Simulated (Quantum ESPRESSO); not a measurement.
# CaC2 (R-3m): third-order response, part 2 of 3

Which lines does CaC2 (R-3m) show in Raman and infrared spectra?

Quantum ESPRESSO 8.0 development, patched; DFT LDA, scalar-relativistic, plane waves, PseudoDojo norm-conserving pseudopotentials.

So far. Step 2 (A probe with smearing): A gap of 2.5 eV opens on this mesh, so the crystal is taken as an insulator; the start stands at -5.2 GPa. Step 4 (Ground state): The cell stands at -0.057 GPa, close enough for phonons. The relaxed cell has a = 3.769, c = 11.567 Å (conventional setting).

## 5. Zone-centre response

At q = 0 one unit cell holds all displacements; symmetry groups them into irreducible representations that are solved one by one. The response to a field gives ε∞ and the Born charges, which polar modes need. Third-order response adds the Raman tensors.

File ph.in:

```
phonons
&inputph
   prefix = 'x'
   outdir = './tmp'
   fildyn = 'g.dyn'
   tr2_ph = 1.0d-18
   epsil = .true.
   lraman = .true.
   elop = .true.
/
0.000000000000 0.000000000000 0.000000000000
```

On the command line:

```sh
$ OMP_NUM_THREADS=1 mpirun -n 4 ph.x -nk 4 -in ph.in > ph.out
```

The log of the run:

```text
[banners, grids, parts of the stress and lines that vanish by symmetry left out]
[banner, memory and clock lines left out]
Program PHONON v.8.0dev

[...]
(   1q-points):
[...]
Exchange-correlation= PW
                           (   1   4   0   0   0   0   0)
[...]
kinetic-energy cut-off    =      82.0000  Ry
     charge density cut-off    =     328.0000  Ry
     convergence threshold     =      1.0E-18
[...]
Exchange-correlation= PW
                           (   1   4   0   0   0   0   0)
[...]
q = (   0.0000000   0.0000000   0.0000000 )
     13 Sym.Ops. (with q -> -q+G )
     G cutoff =  581.5930  (  32143 G-vectors)     FFT grid: ( 50, 50, 50)
     number of k points=    32
[...]
Mode symmetry, D_3d (-3m)  point group:
[...]
Dielectric constant
[...]
End of electric fields calculation
          Dielectric constant in cartesian axis
          (       3.598216373       0.000000000      -0.000000000 )
          (      -0.000000000       3.598216374       0.000000000 )
          (      -0.000000000       0.000000000       4.839445508 )
          Effective charges (d Force / dE) in cartesian axis without acoustic sum rule applied (asr)
           atom    1  Ca    Mean Z*:        2.36039
      Ex  (        2.31583       -0.00000        0.00000 )
      Ey  (        0.00000        2.31583       -0.00000 )
      Ez  (        0.00000       -0.00000        2.44949 )
           atom    2  C     Mean Z*:       -1.18057
      Ex  (       -1.15846        0.00000        0.00000 )
      Ey  (        0.00000       -1.15846       -0.00000 )
      Ez  (        0.00000       -0.00000       -1.22477 )
           atom    3  C     Mean Z*:       -1.18057
      Ex  (       -1.15846        0.00000        0.00000 )
      Ey  (        0.00000       -1.15846       -0.00000 )
      Ez  (       -0.00000       -0.00000       -1.22477 )
          Effective charges Sum: Mean:       -0.00075
[...]
Effective charges (d Force / dE) in cartesian axis with asr applied:
           atom    1  Ca    Mean Z*:        2.36064
[...]
atom    2  C     Mean Z*:       -1.18032
[...]
atom    3  C     Mean Z*:       -1.18032
[...]
Dielectric constant from finite-differences
          (       3.598478512       0.000000000       0.000000000 )
          (       0.000000000       3.598478514       0.000000000 )
          (       0.000000000       0.000000000       4.839521032 )
[...]
(      -0.000000000       0.000000000       0.000000000 )
          (      -0.000000000       0.000000000       0.000000000 )
          (       0.000000000      -0.000000000      -0.000000000 )
          (       0.000000000      -0.000000000      -0.000000000 )
          (      -0.000000000      -0.000000000       0.000000000 )
          (      -0.000000000       0.000000000       0.000000000 )
          (      -0.000000000      -0.000000000       0.000000000 )
          (       0.000000000      -0.000000000      -0.000000000 )
[...]
(      -0.000000000      -0.183161375      -0.413191013 )
          (      -0.000000000      -0.413191013      -0.000000000 )
          (      -1.210117257       0.000000000       0.000000000 )
          (       0.000000000      -1.210117258      -0.000000000 )
          (       0.000000000      -0.000000000      -3.873860632 )
[...]
Representation #   1 mode #   1
[...]
End of self-consistent calculation
     Convergence has been achieved
     Representation #   2 modes #   2   3
[...]
End of self-consistent calculation
     Convergence has been achieved
     Representation #   3 mode #   4
[...]
End of self-consistent calculation
     Convergence has been achieved
     Representation #   4 mode #   5
[...]
End of self-consistent calculation
     Convergence has been achieved
     Representation #   5 modes #   6   7
[...]
End of self-consistent calculation
     Convergence has been achieved
     Representation #   6 modes #   8   9
[...]
End of self-consistent calculation
     Convergence has been achieved
[...]
Dielectric constant in cartesian axis
          (       3.598216373       0.000000000      -0.000000000 )
          (      -0.000000000       3.598216374       0.000000000 )
          (      -0.000000000       0.000000000       4.839445508 )
          Effective charges (d Force / dE) in cartesian axis without acoustic sum rule applied (asr)
           atom    1  Ca    Mean Z*:        2.36039
      Ex  (        2.31583       -0.00000        0.00000 )
      Ey  (        0.00000        2.31583       -0.00000 )
      Ez  (        0.00000       -0.00000        2.44949 )
           atom    2  C     Mean Z*:       -1.18057
      Ex  (       -1.15846        0.00000        0.00000 )
      Ey  (        0.00000       -1.15846       -0.00000 )
      Ez  (        0.00000       -0.00000       -1.22477 )
           atom    3  C     Mean Z*:       -1.18057
      Ex  (       -1.15846        0.00000        0.00000 )
      Ey  (        0.00000       -1.15846       -0.00000 )
      Ez  (       -0.00000       -0.00000       -1.22477 )
          Effective charges Sum: Mean:       -0.00075
[...]
Effective charges (d Force / dE) in cartesian axis with asr applied:
           atom    1  Ca    Mean Z*:        2.36064
[...]
atom    2  C     Mean Z*:       -1.18032
[...]
atom    3  C     Mean Z*:       -1.18032
[...]
q = (    0.000000000   0.000000000   0.000000000 )
[...]
freq (    1) =       0.015707 [THz] =       0.523920 [cm-1]
     freq (    2) =       0.040711 [THz] =       1.357961 [cm-1]
     freq (    3) =       0.040711 [THz] =       1.357961 [cm-1]
     freq (    4) =       7.292115 [THz] =     243.238770 [cm-1]
     freq (    5) =       8.022522 [THz] =     267.602526 [cm-1]
     freq (    6) =       8.022522 [THz] =     267.602526 [cm-1]
     freq (    7) =       8.719402 [THz] =     290.847947 [cm-1]
     freq (    8) =       8.719402 [THz] =     290.847947 [cm-1]
     freq (    9) =      57.792076 [THz] =    1927.736164 [cm-1]
[...]
Mode symmetry, D_3d (-3m)  point group:
     freq (   1-   1) =          0.5  [cm-1]   --> A_2u L_2'       I
     freq (   2-   3) =          1.4  [cm-1]   --> E_u  L_3'       I
     freq (   4-   4) =        243.2  [cm-1]   --> A_2u L_2'       I
     freq (   5-   6) =        267.6  [cm-1]   --> E_g  L_3        R
     freq (   7-   8) =        290.8  [cm-1]   --> E_u  L_3'       I
     freq (   9-   9) =       1927.7  [cm-1]   --> A_1g L_1        R
```

Elapsed: 8.5 min, on 4 MPI ranks of Intel Xeon Platinum 8488C (Sapphire Rapids), shared host.

Read from the output:

```yaml
miss_of_the_charge_sum_rule: 0.001090 e
largest_acoustic_frequency_at_the_zone_centre_before_the_sum_rule: 1.36 cm⁻¹
highest_optical_zone_centre_mode_no_lo_to_term: 1928 cm⁻¹
lowest_optical_zone_centre_mode: 243.2 cm⁻¹
mean_high_frequency_dielectric_constant: 4.012
largest_born_charge_in_size_third_of_the_trace: 2.360 e
```

Born charge (rows field, columns displacement), before the sum rule (e), principal values of the symmetric part by kind of site:

```
atom  atoms with these values    low  middle   high   mean
 Ca1                        1   2.32    2.32   2.45   2.36
  C2                        2  -1.22   -1.16  -1.16  -1.18
```

In full for C2:

```
-1.16  0.00  0.00
 0.00 -1.16  0.00
 0.00  0.00 -1.22
```

High-frequency dielectric tensor:

```
3.60 0.00 0.00
0.00 3.60 0.00
0.00 0.00 4.84
```

The acoustic modes at Γ come out as far as 1.4 cm⁻¹ from zero, where they should vanish, a small numerical error; the Born charges miss their sum rule by 0.0011 e, which is good.

## 6. Modes with the sum rule

A rigid shift of the crystal must cost nothing, but grids and finite bases break this; the acoustic sum rule is imposed before the matrix is diagonalised again. With Born charges the intensities follow, and the static dielectric tensor.

File dynmat.in:

```
&input
   fildyn = 'g.dyn'
   asr = 'crystal'
   fileig = 'dynmat.eig'
   lperm = .true.
/
```

On the command line:

```sh
$ dynmat.x -in dynmat.in > dynmat.out
```

The log of the run:

```text
[banner, memory and clock lines left out]
Program DYNMAT v.8.0dev

     Reading Dynamical Matrix from file g.dyn
     ...Force constants read
     ...epsilon and Z* read
     ...Raman cross sections read
     Acoustic Sum Rule: || Z*(ASR) - Z*(orig)|| =    8.933116E-04
     Acoustic Sum Rule: ||dyn(ASR) - dyn(orig)||=    8.642554E-06
     A direction for q was not specified:TO-LO splitting will be absent

     Polarizability (A^3 units)
     multiply by 0.499005 for Clausius-Mossotti correction (not under assume_isolated = 'mt')
         9.807163   -0.000000   -0.000000
         0.000000    9.807163    0.000000
        -0.000000    0.000000   14.492275

     IR activities are in (D/A)^2/amu units
     Raman activities are in A^4/amu units
     multiply Raman by 0.062004 for Clausius-Mossotti correction (not under assume_isolated = 'mt')

# mode   [cm-1]    [THz]      IR          Raman   depol.fact
    1     -0.00   -0.0000    0.0000         0.0000    0.5286
    2      0.00    0.0000    0.0000         0.0000    0.2226
    3      0.00    0.0000    0.0000         0.0000    0.2505
    4    243.23    7.2920    9.2166         0.0000    0.3468
    5    267.60    8.0225    0.0000        36.3429    0.7500
    6    267.60    8.0225    0.0000        36.3429    0.7500
    7    290.84    8.7193    8.2407         0.0000    0.3231
    8    290.84    8.7193    8.2407         0.0000    0.5875
    9   1927.74   57.7921    0.0000      2098.9054    0.0940

Electronic dielectric permittivity tensor (relative, adimensional)
         3.598216   -0.000000   -0.000000
         0.000000    3.598216    0.000000
        -0.000000    0.000000    4.839446

 ... with zone-center polar mode contributions
         7.978685   -0.000000   -0.000000
        -0.000000    7.978685   -0.000000
        -0.000000   -0.000000   11.844301
```

Wall time 0.66 s (1 thread).

This step gave:

- mean static dielectric constant: 9.267

Unit eigenvectors of the mass-weighted matrix after the sum rule; no LO-TO term. Modes at Γ, with each element's share of the kinetic energy:

```
mode  frequency (cm⁻¹)  symmetry  Ca %  C %
   1               0.0  acoustic    63   37
   2               0.0  acoustic    63   37
   3               0.0  acoustic    63   37
   4             243.2       A2u    37   63
   5             267.6        Eg     0  100
   6             267.6        Eg     0  100
   7             290.8        Eu    37   63
   8             290.8        Eu    37   63
   9            1927.7       A1g     0  100
```

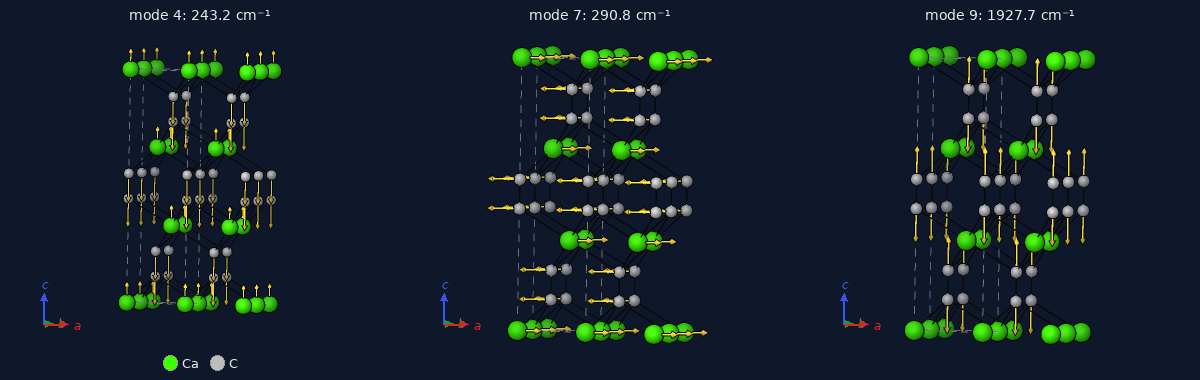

Displacement patterns of modes 4, 7 and 9 at Γ; arrows are exaggerated. Bonds to atoms that aren't drawn are left out. 2×2×1 conventional cells are drawn. Some periodic images of atoms are drawn too.

Degenerate modes summed, no LO-TO term. Infrared lines, with heights relative to the strongest:

```
position (cm⁻¹)  lines merged  label  IR intensity, relative
            243             1    A2u                      56
            268             2     Eg                     0.0
            291             2     Eu                     100
           1928             1    A1g                     0.0
```

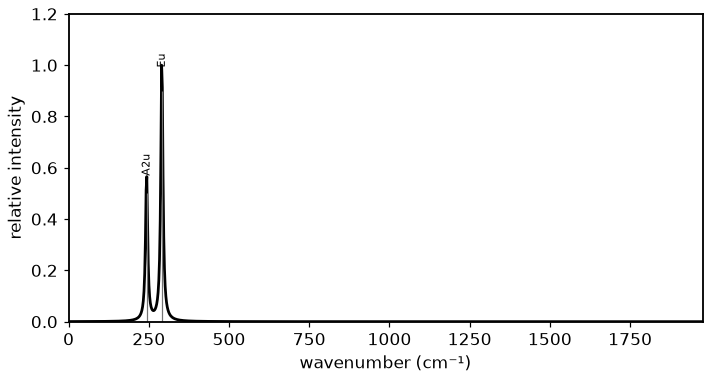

The infrared spectrum, broadened with Lorentzians of width 8 cm⁻¹; bars mark the lines.

Degenerate modes summed. Raman lines, with heights relative to the strongest:

```
position (cm⁻¹)  lines merged  label  Raman activity, relative
            243             1    A2u                       0.0
            268             2     Eg                       3.5
            291             2     Eu                       0.0
           1928             1    A1g                       100
```

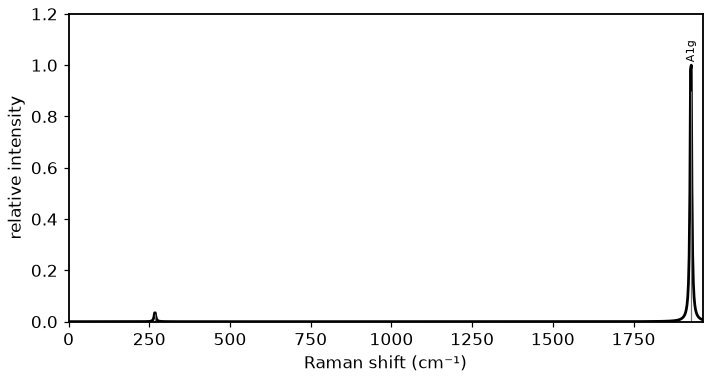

The Raman spectrum, broadened with Lorentzians of width 6 cm⁻¹; bars mark the lines.

Static dielectric tensor (ions relaxed, fixed cell):

```
 7.98  0.00  0.00
 0.00  7.98  0.00
 0.00  0.00 11.84
```

The rule moves no optical mode by more than 0.1 cm⁻¹.

## 7. Sum rules set otherwise: a sum rule for molecules or wires on a crystal

This rule also removes rotations, which suits wires and not a crystal; it is tried to see the harm.

File dynmat.in:

```
&input
   fildyn = 'g.dyn'
   asr = 'one-dim'
   fileig = 'dynmat.eig'
   lperm = .true.
/
```

On the command line:

```sh
$ dynmat.x -in dynmat.in > dynmat.out
```

The log of the run:

```text
[banner, memory and clock lines left out]
Program DYNMAT v.8.0dev

     Reading Dynamical Matrix from file g.dyn
     ...Force constants read
     ...epsilon and Z* read
     ...Raman cross sections read
asr rotation axis in 1D system=    3
     For the rotational sum rules    2 atoms are taken in another cell, next to their neighbours
     Acoustic Sum Rule: || Z*(ASR) - Z*(orig)|| =    8.933116E-04
     Acoustic Sum Rule: ||dyn(ASR) - dyn(orig)||=    1.442407E-01
     Message from routine dynmat:
     WARNING: the charges keep any dipole. Ignore the strengths of the modes set to zero; with q typed a rigid rotation may get a frequency
     A direction for q was not specified:TO-LO splitting will be absent

     Polarizability (A^3 units)
     multiply by 0.499005 for Clausius-Mossotti correction (not under assume_isolated = 'mt')
         9.807163   -0.000000   -0.000000
         0.000000    9.807163    0.000000
        -0.000000    0.000000   14.492275

     IR activities are in (D/A)^2/amu units
     Raman activities are in A^4/amu units
     multiply Raman by 0.062004 for Clausius-Mossotti correction (not under assume_isolated = 'mt')

# mode   [cm-1]    [THz]      IR          Raman   depol.fact
    1     -0.00   -0.0000    0.0536         0.0000    0.2722
    2     -0.00   -0.0000    0.0173         0.0000    0.5771
    3     -0.00   -0.0000    6.4477         0.0000    0.6002
    4      0.00    0.0000    1.7221         0.0000    0.1275
    5    243.23    7.2920    9.2166         0.0000    0.6490
    6    267.60    8.0225    0.0000        36.3429    0.7500
    7    267.60    8.0225    0.0000        36.3429    0.7500
    8    290.84    8.7193    8.2407         0.0000    0.7119
    9   1927.74   57.7921    0.0000      2098.9054    0.0940

Electronic dielectric permittivity tensor (relative, adimensional)
         3.598216   -0.000000   -0.000000
         0.000000    3.598216    0.000000
        -0.000000    0.000000    4.839446

 ... with zone-center polar mode contributions
         6.883568    1.896798   -0.000000
         1.896798    4.693333   -0.000000
        -0.000000   -0.000000   11.844301
```

It took 0.63 s on 1 thread.

The run ended normally, but on settings that are not sound.

The fault: a sum rule for molecules or wires on a crystal; 1 optical mode is projected out to zero frequency, as if it were a rotation, and the static dielectric tensor is spoilt.

For a crystal the rule has to be 'simple' or 'crystal'.

Zone-centre frequencies as printed; negative means imaginary. Modes:

```
mode  frequency (cm⁻¹)
   1                 0
   2                 0
   3                 0
   4                 0
   5             243.2
   6             267.6
   7             267.6
   8             290.8
   9              1928
```

## 8. Sum rules set otherwise (asr simple)

The rule can be imposed in more than one way; the choices should agree where the raw error is small.

File dynmat.in:

```
&input
   fildyn = 'g.dyn'
   asr = 'simple'
   fileig = 'dynmat.eig'
   lperm = .true.
/
```

On the command line:

```sh
$ dynmat.x -in dynmat.in > dynmat.out
```

The log of the run:

```text
[banner, memory and clock lines left out]
Program DYNMAT v.8.0dev

     Reading Dynamical Matrix from file g.dyn
     ...Force constants read
     ...epsilon and Z* read
     ...Raman cross sections read
     A direction for q was not specified:TO-LO splitting will be absent

     Polarizability (A^3 units)
     multiply by 0.499005 for Clausius-Mossotti correction (not under assume_isolated = 'mt')
         9.807163   -0.000000   -0.000000
         0.000000    9.807163    0.000000
        -0.000000    0.000000   14.492275

     IR activities are in (D/A)^2/amu units
     Raman activities are in A^4/amu units
     multiply Raman by 0.062004 for Clausius-Mossotti correction (not under assume_isolated = 'mt')

# mode   [cm-1]    [THz]      IR          Raman   depol.fact
    1     -0.00   -0.0000    0.0000         0.0000    0.4422
    2     -0.00   -0.0000    0.0000         0.0000    0.1474
    3      0.00    0.0000    0.0000         0.0000    0.4537
    4    243.24    7.2920    9.2166         0.0000    0.7250
    5    267.59    8.0222    0.0000        36.3429    0.7500
    6    267.59    8.0222    0.0000        36.3429    0.7500
    7    290.84    8.7192    8.2407         0.0000    0.1683
    8    290.84    8.7192    8.2407         0.0000    0.7458
    9   1927.74   57.7921    0.0000      2098.9054    0.0940

Electronic dielectric permittivity tensor (relative, adimensional)
         3.598216   -0.000000   -0.000000
         0.000000    3.598216    0.000000
        -0.000000    0.000000    4.839446

 ... with zone-center polar mode contributions
         7.978715    0.000000    0.000000
         0.000000    7.978715   -0.000000
         0.000000   -0.000000   11.844159

)
 **************************************************************************
```

Elapsed: 0.62 s, on 1 thread.

Zone-centre frequencies as printed; negative means imaginary. Modes:

```
mode  frequency (cm⁻¹)
   1                 0
   2                 0
   3                 0
   4             243.2
   5             267.6
   6             267.6
   7             290.8
   8             290.8
   9              1928
```

Against the first rule no mode moves by more than 0.1 cm⁻¹.

(Continued in part 3 of 3.)

[Host names and launcher messages were left out of these logs when they were recorded.]

[Logs are printed without paths, hosts, clocks, repeated set-up lines and the standing remarks that a program may print on its own settings, such as how far it seeks lower states.]

[Hosts, paths, dates, database ids (printed as entryN), source tags and the programs' standing remarks are cut or masked in the printed files.]
